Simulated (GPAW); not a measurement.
# Cd2TeSe (P3m1): the Te K absorption edge

What does one-electron theory with a core hole give for the Te K edge of Cd2TeSe (P3m1)?

Method: X-ray absorption from dipole matrix elements to empty bands, plane-wave PAW LDA, in GPAW 26.7.0.

## (1) Starting point

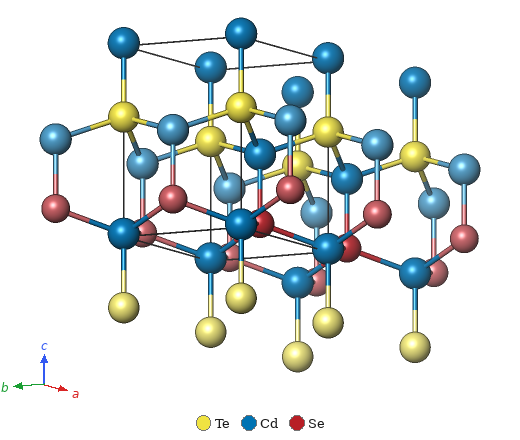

The starting structure, seen from a free direction (tellurium yellow, cadmium blue, selenium red). 2×1×1 cells are drawn. Some periodic images of atoms are drawn too.

Structure file:

```cif
data_structure
_symmetry_space_group_name_H-M 'P 1'
_symmetry_Int_Tables_number 1
_cell_length_a 4.4913
_cell_length_b 4.4913
_cell_length_c 7.3413
_cell_angle_alpha 90.000
_cell_angle_beta 90.000
_cell_angle_gamma 120.000
_cell_volume 128.25
loop_
_atom_site_label
_atom_site_type_symbol
_atom_site_fract_x
_atom_site_fract_y
_atom_site_fract_z
_atom_site_occupancy
Te1 Te 0.00000 0.00000 0.62789 1
Cd2 Cd 0.00000 0.00000 0.01511 1
Cd3 Cd 0.66667 0.33333 0.48370 1
Se4 Se 0.66667 0.33333 0.12131 1
```

## (2) The field without a hole

The ground state comes first: it tells whether the system has a gap, which decides how the excited electron is treated.

scf.py

```python
import numpy as np
from ase import Atoms
from ase.parallel import parprint, paropen
from gpaw import GPAW, PW, FermiDirac, Mixer, MixerDif, setup_paths
from gpaw.test import gen
setup_paths.insert(0, '.')
gen('Te', name='nch1s', xcname='LDA', corehole=(1, 0, 0), write_xml=True)
from gpaw.mpi import world
world.barrier()

atoms = Atoms('TeCd2Se',
    cell=[[4.49127047, 0, 0],
     [-2.24563523, 3.88955432, 0],
     [0, 0, 7.34132967]],
    scaled_positions=[[0, 0, 0.62788681],
     [0, 0, 0.01510741],
     [0.66666667, 0.33333333, 0.48369859],
     [0.66666667, 0.33333333, 0.12130819]],
    pbc=True)
atoms.calc = calc = GPAW(legacy_gpaw=True, mode=PW(430), xc='LDA', setups={0: 'nch1s'},
    kpts={'size': (6, 6, 4), 'gamma': True}, occupations=FermiDirac(0.05),
    charge=0, mixer=Mixer(0.1, 5, 50), maxiter=150,
    convergence={'density': 0.0001}, txt='scf.txt')
energy = atoms.get_potential_energy() + calc.get_reference_energy()
ef = calc.get_fermi_level()
out = dict(energy=energy, fermi=ef, forces=atoms.get_forces().tolist())
parprint(f'all-electron energy {energy:.4f} eV, Fermi level {ef:.4f} eV')
ev = np.array([[calc.get_eigenvalues(k, s) for k in range(len(calc.get_ibz_k_points()))] for s in range(calc.get_number_of_spins())])
out['homo'], out['lumo'], out['counts'] = ev[ev < ef].max(), ev[ev > ef].min(), sorted(set((ev < ef).sum((0, 2)).tolist()))
out['filled'] = (ev[:, 0] < ef).sum(1).tolist()
import json
with paropen('out.json', 'w') as f:
    json.dump(out, f)
```

Started as:

```console
$ OMP_NUM_THREADS=1 mpirun -n 4 gpaw python scf.py
```

Numbers of over 12 decimals in the logs are rounded to 6 here.

The program printed:

```text
Input parameters:
  convergence: {density: 0.0001}
  kpts: {gamma: True,
         size: (6, 6, 4)}
  maxiter: 150
  mixer: {backend: pulay,
          beta: 0.1,
          method: separate,
          nmaxold: 5,
          weight: 50}
  mode: {ecut: 430.0,
         name: pw}
  occupations: {fixmagmom: False,
                name: fermi-dirac,
                width: 0.05}
  setups: {0: nch1s}

Initialize ...

[... PAW data sets ...]

Reference energy: -554726.603087  # eV

Spin-paired calculation

[... convergence settings ...]
Symmetries present (total): 2
  [... symmetry matrices ...]

144 k-points: 6 x 6 x 4 Monkhorst-Pack grid + [1/12,1/12,1/8]
47 k-points in the irreducible part of the Brillouin zone
       k-points in crystal coordinates                weights
   0:     0.00000000    0.00000000    0.00000000          1/144
   1:     0.00000000    0.00000000    0.25000000          2/144
   2:     0.00000000    0.00000000    0.50000000          1/144
   3:     0.16666667   -0.33333333    0.00000000          2/144
   4:     0.16666667   -0.33333333    0.25000000          4/144
   5:     0.16666667   -0.33333333    0.50000000          2/144
   6:     0.16666667   -0.16666667   -0.25000000          4/144
   7:     0.16666667   -0.16666667    0.00000000          4/144
   8:     0.16666667   -0.16666667    0.25000000          4/144
   9:     0.16666667   -0.16666667    0.50000000          4/144
          ...
  46:     0.50000000    0.50000000    0.50000000          2/144

Wave functions: Plane wave expansion
  Cutoff energy: 430.000 eV
  Number of coefficients (min, max): 2562, 2623
  Pulay-stress correction: 0.000000 eV/Ang^3 (de/decut=0.000000)
  Using FFTW library
  Wavefunction extrapolation:
    Improved wavefunction reuse through dual PAW basis

Occupation numbers: Fermi-Dirac:
  width: 0.0500  # eV

Eigensolver
   Davidson(niter=2)

Densities:
  Coarse grid: 24*24*36 grid
  Fine grid: 48*48*72 grid
  Total Charge: 0.000000

Density mixing:
  Method: separate
  Backend: pulay
  Linear mixing parameter: 0.1
  old densities: 5
  Width of damping distribution: 1.1
  Damping of long wavelength oscillations: 50

[... Hamiltonian set-up ...]
Number of atoms: 4
Number of atomic orbitals: 26
Number of bands in calculation: 26
Number of valence electrons: 36
Bands to converge: occupied

... initialized

Initializing position-dependent things.

Density initialized from atomic densities
Creating initial wave functions:
  26 bands from LCAO basis set

       Te
             Cd

             Se

       Cd

Atomic positions and initial magnetic moments

Positions:
   0 Te     0.000000    0.000000    4.609524    ( 0.0000,  0.0000,  0.0000)
   1 Cd     0.000000    0.000000    0.110908    ( 0.0000,  0.0000,  0.0000)
   2 Cd     2.245635    1.296518    3.550991    ( 0.0000,  0.0000,  0.0000)
   3 Se     2.245635    1.296518    0.890563    ( 0.0000,  0.0000,  0.0000)

Unit cell:
           periodic     x           y           z      points  spacing
  1. axis:    yes    4.491270    0.000000    0.000000    24     0.1621
  2. axis:    yes   -2.245635    3.889554    0.000000    24     0.1621
  3. axis:    yes    0.000000    0.000000    7.341330    36     0.2039

  Lengths:   4.491270   4.491270   7.341330
  Angles:   90.000000  90.000000 120.000000

Effective grid spacing dv^(1/3) = 0.1836

iter:   1   -13.597743
iter:   2   -13.364513   -2.09  -1.23
iter:   3   -13.029579   -1.56  -1.31
iter:   4   -13.017173   -3.44  -1.64
iter:   5   -13.006101   -3.45  -1.74
iter:   6   -13.003367c  -3.84  -2.56
iter:   7   -13.002964c  -4.53  -2.53
iter:   8   -13.002881c  -5.47  -3.23
iter:   9   -13.002844c  -5.23  -3.26
iter:  10   -13.002846c  -6.32  -3.62
iter:  11   -13.002843c  -7.03  -3.67
iter:  12   -13.002841c  -6.84  -3.77
iter:  13   -13.002841c  -7.56c -4.21c

Converged after 13 iterations.

Dipole moment: (2.132477, -1.231186, -8.690519) |e|*Ang

Energy contributions relative to reference atoms: (reference = -554726.603087)

Kinetic:        +26.339199
Potential:      -24.652278
External:        +0.000000
XC:             -15.029753
Entropy (-ST):   -0.002009
Local:           +0.340996
SIC:             +0.000000
--------------------------
Free energy:    -13.003846
Extrapolated:   -13.002841

Showing only first 2 kpts
 Kpt  Band  Eigenvalues  Occupancy
  0    16      3.21862    1.64799
  0    17      3.24210    1.49077
  0    18      3.24210    1.49076
  0    19      4.99109    0.00000

  1    16      3.16339    1.86781
  1    17      3.16339    1.86781
  1    18      4.18154    0.00000
  1    19      5.23016    0.00000

Fermi level: 3.29580

No gap
No difference between direct/indirect transitions

Forces in eV/Ang:
  0 Te    0.00000    0.00000   -0.07303
  1 Cd    0.00000    0.00000   -0.03384
  2 Cd   -0.00000   -0.00000    0.04085
  3 Se    0.00000    0.00000    0.07060
Scalar-relativistic atomic LDA calculation for Te (Tellurium, Z=52)
Core hole in 1s state (1s occupation: 2.0)
750 radial gridpoints.
|------------------------------------------------|
|------------------------------------------------|
[... the atom generator's iteration count ...]

Energy contributions:
-------------------------
Kinetic:    +7100.534129
XC:          -169.800295
Potential: -13716.036721
-------------------------
Total:      -6785.302887

state      eigenvalue         ekin         rmax
-----------------------------------------------
1s^2.0 : -1159.499364  1477.979927        0.018
2s^2.0 :  -177.914127   308.802860        0.102
2p^6.0 :  -159.964965   291.747787        0.081
3s^2.0 :   -35.388430    89.168305        0.293
3p^6.0 :   -29.529919    82.706717        0.286
3d^10.0:   -20.591878    75.475207        0.238
4s^2.0 :    -6.020315    25.005627        0.701
4p^6.0 :    -4.197418    21.412968        0.737
4d^10.0:    -1.532718    15.146638        0.811
5s^2.0 :    -0.563619     3.926703        1.785
5p^4.0 :    -0.224650     2.336002        2.157
-----------------------------------------------
(units: Bohr and Hartree)

Generating PAW setup
Kinetic energy of the core from tauc = 7301.608833
Cutoffs:
rc(s)=2.230
rc(p)=2.260
rc(d)=2.340
rc(vbar)=2.160
rc(comp)=2.160
rc(nct)=2.340

Kinetic energy of the core states: 7083.336716
Charge: 0.0
Core electrons: 46.0
Valence electrons: 6.0
Pseudo-core charge: 1.904437
Shape function alpha=2.143
Pseudo-electron charge 8.604208
state    eigenvalue         norm
--------------------------------
5s(2) :    -0.563619     1.261507
*s    :     0.436381
5p(4) :    -0.224650     1.044190
*p    :     0.775350
*d    :     0.000000
--------------------------------

Diagonalizing with gridspacing h=0.050

state   all-electron     PAW
-------------------------------
5s:      -0.563619    -0.566817
5p:      -0.224650    -0.225887
*d:                    0.033165
*f:                    0.071329
-------------------------------
all-electron energy -554739.6059 eV, Fermi level 3.2958 eV
```

The job ended after 29 s (4 MPI ranks of Arm Neoverse N1, shared host; peak memory 0.2 GiB; 1.9 min of CPU time).

The mesh shows no gap, so the system is treated as a metal and the core electron is put at the Fermi level (neutral cell).

## (3) Spectrum without a core hole, Te atom 1

Without a hole the spectrum is the empty density of states of the right symmetry on the absorber, weighted by matrix elements. It needs only the small cell and serves as the baseline. The data set with a hole of occupation 0 only carries the core orbital.

The absorber has 3 Cd at 2.80 Å and 1 Cd at 2.84 Å (tetrahedral, site symmetry 3m).

xas.py

```python
import numpy as np
from ase import Atoms
from ase.parallel import parprint, paropen
from gpaw import GPAW, PW, FermiDirac, Mixer, MixerDif, setup_paths
from gpaw.test import gen
setup_paths.insert(0, '.')
gen('Te', name='nch1s', xcname='LDA', corehole=(1, 0, 0), write_xml=True)
from gpaw.mpi import world
world.barrier()

atoms = Atoms('TeCd2Se',
    cell=[[4.49127047, 0, 0],
     [-2.24563523, 3.88955432, 0],
     [0, 0, 7.34132967]],
    scaled_positions=[[0, 0, 0.62788681],
     [0, 0, 0.01510741],
     [0.66666667, 0.33333333, 0.48369859],
     [0.66666667, 0.33333333, 0.12130819]],
    pbc=True)
atoms.calc = calc = GPAW(legacy_gpaw=True, mode=PW(430), xc='LDA', setups={0: 'nch1s'},
    kpts={'size': (9, 9, 5), 'gamma': True}, occupations=FermiDirac(0.1),
    charge=0, mixer=Mixer(0.1, 5, 50), maxiter=150,
    convergence={'density': 0.0001}, txt='scf.txt')
energy = atoms.get_potential_energy() + calc.get_reference_energy()
ef = calc.get_fermi_level()
out = dict(energy=energy, fermi=ef, forces=atoms.get_forces().tolist())
parprint(f'all-electron energy {energy:.4f} eV, Fermi level {ef:.4f} eV')
ev = np.array([[calc.get_eigenvalues(k, s) for k in range(len(calc.get_ibz_k_points()))] for s in range(calc.get_number_of_spins())])
out['homo'], out['lumo'], out['counts'] = ev[ev < ef].max(), ev[ev > ef].min(), sorted(set((ev < ef).sum((0, 2)).tolist()))
out['filled'] = (ev[:, 0] < ef).sum(1).tolist()

from ase.units import Ha
from gpaw.xas import dipole_matrix_elements
nb = int(calc.get_number_of_electrons() / 2) + 79
top, nb = nb, nb + 8 + nb // 12
nscf = calc.fixed_density(kpts={'size': (5, 5, 3), 'gamma': True}, nbands=nb,
    convergence={'bands': top, 'eigenstates': 1e-5}, maxiter=60, txt='nscf.txt')
cell = atoms.cell.array
ops = [cell.T @ U.T @ np.linalg.inv(cell.T) for U in nscf.wfs.kd.symmetry.op_scc]
E = np.arange(-25, 34, 0.1)
fwhm = np.interp(E, [4, 25], [9.89, 9.89])
Y, X, zero, highest = 0, 0, 1e9, 1e9
for spin in range(nscf.get_number_of_spins()):
    wfs = nscf.wfs
    A = dipole_matrix_elements(wfs.setups[0])
    eps = np.zeros((wfs.kd.nibzkpts, nb))
    d = np.zeros((3, A.shape[1], wfs.kd.nibzkpts, nb), complex)
    for kpt in wfs.kpt_u:
        if kpt.s == spin and 0 in kpt.P_ani:
            eps[kpt.k] = kpt.eps_n * Ha
            d[:, :, kpt.k] = (kpt.weight * wfs.nspins / 2) ** 0.5 * np.inner(A, kpt.P_ani[0])
    world.sum(eps)
    world.sum(d)
    T = np.einsum('amkn,bmkn->abkn', d, d.conj()).real
    T = sum(np.einsum('ai,ijkn,bj->abkn', R, T, R) for R in ops) / len(ops)
    empty = eps > ef
    zero, highest = min(zero, eps[empty].min()), min(highest, eps[:, top - 1].min())
    lines = [(eps, T, empty)] if spin == 0 else lines + [(eps, T, empty)]
for eps, T, empty in lines:
    f = np.einsum('aakn->akn', T).reshape(3, -1)
    x = eps.ravel() - zero
    w = np.interp(x, E, fwhm) / 2.35482
    g = np.exp(-0.5 * ((E[:, None] - x) / w) ** 2) / (w * (2 * np.pi) ** 0.5)
    Y = Y + (f * empty.ravel()) @ g.T
    X = X + (f * ~empty.ravel()) @ g.T
out.update(E=E.round(2).tolist(), xas=Y.tolist(), xes=X.tolist(), zero=zero, valid=highest - zero, nk=len(eps), nb=nb)
for i in range(0, len(E), 10):
    parprint(f'{E[i]:7.2f}', *(f'{v:10.3e}' for v in Y[:, i]))
import json
with paropen('out.json', 'w') as f:
    json.dump(out, f)
```

Started as:

```console
$ OMP_NUM_THREADS=1 mpirun -n 4 gpaw python xas.py
```

The program printed:

```text
Input parameters:
  convergence: {density: 0.0001}
  kpts: {gamma: True,
         size: (9, 9, 5)}
  maxiter: 150
  mixer: {backend: pulay,
          beta: 0.1,
          method: separate,
          nmaxold: 5,
          weight: 50}
  mode: {ecut: 430.0,
         name: pw}
  occupations: {fixmagmom: False,
                name: fermi-dirac,
                width: 0.1}
  setups: {0: nch1s}

Initialize ...

[...]
*p    :     0.775350
*d    :     0.000000
--------------------------------

Diagonalizing with gridspacing h=0.050

state   all-electron     PAW
-------------------------------
5s:      -0.563619    -0.566817
5p:      -0.224650    -0.225887
*d:                    0.033165
*f:                    0.071329
-------------------------------
all-electron energy -554739.6124 eV, Fermi level 3.4869 eV
[...]
32.00  1.382e-08  1.382e-08  1.349e-08
  33.00  1.368e-08  1.368e-08  1.321e-08
[key lines of the parts left out:]
Converged after 14 iterations.
Dipole moment: (2.132413, -1.231149, -8.693035) |e|*Ang
Free energy:    -13.010535
Fermi level: 3.48687
```

Run time: 2.1 min. Hardware: 4 MPI ranks; peak memory 0.32 GiB.

The Te K spectrum, Te atom 1, no core hole (energy from the lowest empty level; intensity scaled to a mean of 1 over the first 20 eV; polarised curves are means over the symmetry-equivalent atoms):

| E (eV) | isotropic | ε ⊥ c | ε ∥ c |
| --- | --- | --- | --- |
| -2.0 | 0.35 | 0.33 | 0.38 |
| -0.5 | 0.52 | 0.50 | 0.57 |
| 1.0 | 0.72 | 0.70 | 0.77 |
| 2.5 | 0.91 | 0.88 | 0.95 |
| 4.0 | 1.05 | 1.03 | 1.09 |
| 5.5 | 1.13 | 1.12 | 1.16 |
| 7.0 | 1.16 | 1.15 | 1.17 |
| 8.5 | 1.13 | 1.12 | 1.14 |
| 10.0 | 1.08 | 1.08 | 1.08 |
| 11.5 | 1.03 | 1.03 | 1.03 |
| 13.0 | 0.99 | 0.99 | 0.99 |
| 14.5 | 0.97 | 0.97 | 0.96 |
| 16.0 | 0.96 | 0.97 | 0.95 |
| 17.5 | 0.96 | 0.97 | 0.94 |
| 19.0 | 0.97 | 0.98 | 0.95 |
| 20.5 | 0.97 | 0.98 | 0.96 |
| 22.0 | 0.98 | 0.98 | 0.98 |
| 23.5 | 0.98 | 0.97 | 1.00 |
| 25.0 | 0.99 | 0.98 | 1.02 |
| 26.5 | 1.01 | 0.99 | 1.03 |
| 28.0 | 1.02 | 1.01 | 1.04 |
| 29.5 | 1.03 | 1.02 | 1.03 |
| 31.0 | 1.02 | 1.03 | 1.02 |

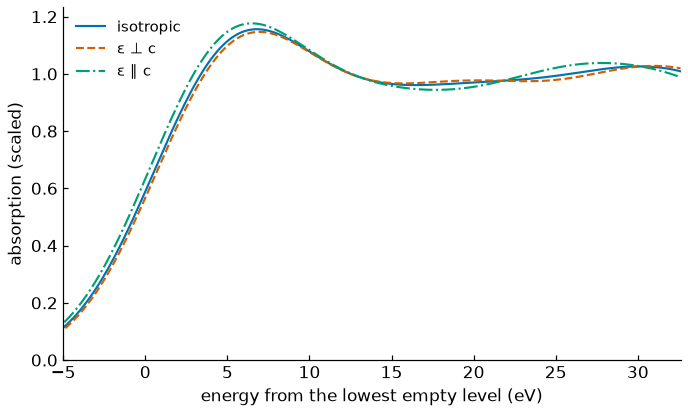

The Te K edge, Te atom 1, no core hole: main maxima at 6.8 eV.

Main maxima below 27 eV (height): 6.8 eV (1.16). A K edge sees empty p states on the absorber.

The same matrix elements for filled bands give the Te K emission of Te atom 1 (ground-state approximation; energy from the lowest empty level, largest value 1):

| E (eV) | emission |
| --- | --- |
| -24.0 | 0.00 |
| -22.5 | 0.00 |
| -21.0 | 0.00 |
| -19.5 | 0.00 |
| -18.0 | 0.01 |
| -16.5 | 0.02 |
| -15.0 | 0.03 |
| -13.5 | 0.07 |
| -12.0 | 0.14 |
| -10.5 | 0.25 |
| -9.0 | 0.41 |
| -7.5 | 0.60 |
| -6.0 | 0.79 |
| -4.5 | 0.94 |
| -3.0 | 1.00 |
| -1.5 | 0.95 |
| 0.0 | 0.80 |
| 1.5 | 0.60 |
| 3.0 | 0.40 |

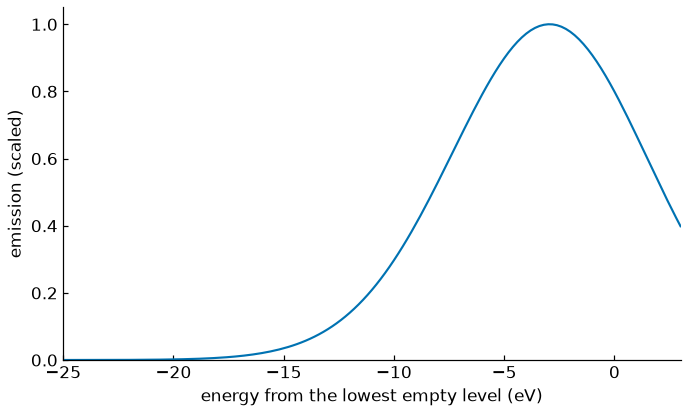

X-ray emission from the filled bands.

Emission maxima: -3.0 eV (1.00).

## (4) Supercell without a hole, the energy reference

The photon energy needs a difference of total energies, so the cell and mesh of the coming hole run are first run without a hole.

Edit scf.py of step 2 so:

```diff
@@ -10,13 +10,21 @@
 
-atoms = Atoms('TeCd2Se',
-    cell=[[4.49127047, 0, 0],
-     [-2.24563523, 3.88955432, 0],
-     [0, 0, 7.34132967]],
-    scaled_positions=[[0, 0, 0.62788681],
-     [0, 0, 0.01510741],
-     [0.66666667, 0.33333333, 0.48369859],
-     [0.66666667, 0.33333333, 0.12130819]],
+atoms = Atoms('Te3Cd6Se3',
+    cell=[[6.7369057, 3.88955432, 0],
+     [0, -7.77910864, 0],
+     [2.24563523, 3.88955432, -7.34132967]],
+    scaled_positions=[[0.2092956, 0.7907044, 0.37211319],
+     [0.54262894, 0.45737106, 0.37211319],
+     [0.87596227, 0.12403773, 0.37211319],
+     [0.0050358, 0.9949642, 0.98489259],
+     [0.33836914, 0.66163086, 0.98489259],
+     [0.67170247, 0.32829753, 0.98489259],
+     [0.4945662, 0.83876714, 0.51630141],
+     [0.82789953, 0.5054338, 0.51630141],
+     [0.16123286, 0.17210047, 0.51630141],
+     [0.3737694, 0.95956394, 0.87869181],
+     [0.70710273, 0.6262306, 0.87869181],
+     [0.04043606, 0.29289727, 0.87869181]],
     pbc=True)
 atoms.calc = calc = GPAW(legacy_gpaw=True, mode=PW(430), xc='LDA', setups={0: 'nch1s'},
-    kpts={'size': (6, 6, 4), 'gamma': True}, occupations=FermiDirac(0.05),
+    kpts={'size': (3, 3, 3), 'gamma': True}, occupations=FermiDirac(0.1),
     charge=0, mixer=Mixer(0.1, 5, 50), maxiter=150,
```

Started as:

```console
$ OMP_NUM_THREADS=1 mpirun -n 4 gpaw python scf.py
```

The program printed:

```text
Input parameters:
  convergence: {density: 0.0001}
  kpts: {gamma: True,
         size: (3, 3, 3)}
  maxiter: 150
  mixer: {backend: pulay,
          beta: 0.1,
          method: separate,
          nmaxold: 5,
          weight: 50}
  mode: {ecut: 430.0,
         name: pw}
  occupations: {fixmagmom: False,
                name: fermi-dirac,
                width: 0.1}
  setups: {0: nch1s}

Initialize ...

[...]
5s(2) :    -0.563619     1.261507
*s    :     0.436381
5p(4) :    -0.224650     1.044190
*p    :     0.775350
*d    :     0.000000
--------------------------------

Diagonalizing with gridspacing h=0.050

state   all-electron     PAW
-------------------------------
5s:      -0.563619    -0.566817
5p:      -0.224650    -0.225887
*d:                    0.033165
*f:                    0.071329
-------------------------------
all-electron energy -1664218.8123 eV, Fermi level 3.3623 eV
[key lines of the parts left out:]
Converged after 15 iterations.
Dipole moment: (-1.000227, -1.732444, -26.060798) |e|*Ang
Free energy:    -39.014484
Fermi level: 3.36227
```

It took 1.8 min on 4 MPI ranks; peak memory 0.34 GiB.

Reference energy: -1664218.812 eV with the cores included.

(Part 1 of 3 ends here.)

[Banner, clock and machine lines of the logs are left out without a mark of their own.]

[Logs are printed without paths, hosts, clocks, repeated set-up lines and the standing remarks that a program may print on its own settings, such as how far it seeks lower states.]

[Hosts, paths, dates, database ids (printed as entryN), source tags and the programs' standing remarks are cut or masked in the printed files.]

[Lists of maxima count a maximum above −3 eV only where it reaches 4 % of the highest in the window and stands out from its surroundings by 2 % of it (1.5 % where it reaches 55 %); shoulders and weaker maxima are passed over, and of the rest the first, up to two pre-edge ones and the few strongest are named.]
